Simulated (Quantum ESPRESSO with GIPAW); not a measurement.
# Octahedral tilting in SrZrO3 seen by 91Zr: the anisotropy

Starting from the cubic perovskite, neighbouring octahedra are turned by θ about [001] in opposite senses, in all three directions (tilt system a⁰a⁰c⁻). The cell and the cations are held, so the in-plane bonds lengthen as 1/cos θ. GIPAW with PBEsol and plane-wave PAW files from pslibrary 1.0.0 recipes (Zr spn, Sr spn, O n), cutoffs 55 and 330 Ry, a 5×5×5 mesh in every shielding run (Quantum ESPRESSO with GIPAW, a patched development version), without spin-orbit coupling. The atoms are held where the series puts them. The cells were built for this series from an entry of the Crystallography Open Database, taken as a prototype, and need not be stable phases. σ∥ is along the axis of the site, [001].

One member of the series, SrZrO3 (I4/mcm) at 6 °, as used in the shielding run:

```
Zr Sr O
1.0
     0.00000    4.12000    4.12000
     4.12000    0.00000    4.12000
     4.12000    4.12000    0.00000
Zr Sr O
2 2 6
Direct
  0.00000 0.00000 0.00000
  0.50000 0.50000 0.50000
  0.25000 0.25000 0.25000
  0.75000 0.75000 0.75000
  0.77628 0.22372 0.27628
  0.27628 0.72372 0.22372
  0.25000 0.25000 0.75000
  0.22372 0.77628 0.72372
  0.72372 0.27628 0.77628
  0.75000 0.75000 0.25000
```

```
angle θ (°)  θ² (deg²)  mean bond at Zr (Å)  σ∥ − σ⊥ of Zr (ppm)
          0       0.00               2.0600                 0.00
        1.5       2.25               2.0605                 0.50
          3       9.00               2.0619                 1.93
        4.5      20.25               2.0642                 4.45
          6      36.00               2.0676                 8.18
        7.5      56.25               2.0719                    ?
          9      81.00               2.0771                19.25
       10.5     110.25               2.0834                26.34
         12     144.00               2.0907                34.01
```

**Task.** Fit σ∥ − σ⊥ of Zr against x, the square of the angle in deg²; judge whether a straight line is enough, and predict the withheld row (x = 56.25 deg²).

1. The 8 known rows give Σx = 402.75, Σy = 94.66, Σx² = 41244.1875 and Σxy = 9763.7625.

2. Slope b = (nΣxy − ΣxΣy)/(nΣx² − (Σx)²) = 0.23837 and intercept a = (Σy − bΣx)/n = -0.167995 ppm.

3. Residuals y − a − bx, in the order of the table: +0.17, +0.13, -0.05, -0.21, -0.23, +0.11, +0.23, -0.15 ppm; r.m.s. 0.17 ppm, R² = 1.000. A quadratic term would give an r.m.s. of 0.17 ppm; with that gain the simpler line is kept.

4. At x = 56.25 deg², inside the fitted range, the line gives 13.24 ppm.

5. The run gives 13.12 ppm. The line misses by +0.12 ppm; that is within twice the r.m.s. of the fit.

On the line the σ∥ − σ⊥ of Zr rises by 2.4 ppm for 10 deg² of θ². Turning by −θ gives the same structure shifted by one cell, so a mean over an element is even in θ: hence the fit against θ². At x = 0 the site is cubic and the anisotropy vanishes, which a free intercept need not respect. The tensors are without the macroscopic shape term.

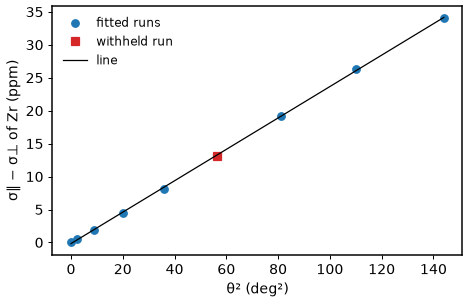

σ∥ − σ⊥ of Zr against θ².

Measured cost of this study's runs, whether or not they are used above (PBEsol, SrZrO3, 10 atoms, cutoff 55 Ry), on shared hosts:

| program | run | k-mesh | hardware | runs | wall time |
| --- | --- | --- | --- | --- | --- |
| Quantum ESPRESSO's pw.x | SCF | 4×4×4 | 4 MPI ranks of AMD EPYC (Zen 3) | 2 | 3.5 to 4 min each |
| Quantum ESPRESSO's pw.x | SCF | 5×5×5 | 4 MPI ranks of AMD EPYC (Zen 3) | 2 | 6.1 to 7.6 min each |
| Quantum ESPRESSO's gipaw.x | NMR shieldings | 5×5×5 | 4 MPI ranks of AMD EPYC (Zen 3) | 2 | 40 min each |
| Quantum ESPRESSO's pw.x | SCF | 4×4×4 | 4 MPI ranks of Arm Neoverse V1 | 5 | 1.8 to 3.4 min each |
| Quantum ESPRESSO's pw.x | SCF | 5×5×5 | 4 MPI ranks of Arm Neoverse V1 | 5 | 2.5 to 4.6 min each |
| Quantum ESPRESSO's gipaw.x | NMR shieldings | 5×5×5 | 4 MPI ranks of Arm Neoverse V1 | 5 | 14 to 26 min each |
| Quantum ESPRESSO's pw.x | SCF | 4×4×4 | 4 MPI ranks of AMD EPYC 7B13 (Zen 3) | 1 | 1.8 min |
| Quantum ESPRESSO's pw.x | SCF | 5×5×5 | 4 MPI ranks of AMD EPYC 7B13 (Zen 3) | 1 | 3.4 min |
| Quantum ESPRESSO's gipaw.x | NMR shieldings | 5×5×5 | 4 MPI ranks of AMD EPYC 7B13 (Zen 3) | 1 | 15 min |
| Quantum ESPRESSO's pw.x | SCF | 4×4×4 | 4 MPI ranks of Arm Neoverse V2 | 1 | 1.8 min |
| Quantum ESPRESSO's pw.x | SCF | 5×5×5 | 4 MPI ranks of Arm Neoverse V2 | 1 | 4.5 min |
| Quantum ESPRESSO's gipaw.x | NMR shieldings | 5×5×5 | 4 MPI ranks of Arm Neoverse V2 | 1 | 20 min |

Each time is that of one step. Some steps read the files of earlier runs, which need not all be listed here.

[Logs are printed without paths, hosts, clocks, repeated set-up lines and the standing remarks that a program may print on its own settings, such as how far it seeks lower states.]

[Hosts, paths, dates, database ids (printed as entryN), source tags and the programs' standing remarks are cut or masked in the printed files.]

[This study's Quantum ESPRESSO runs used a patched development version (8.0dev).]
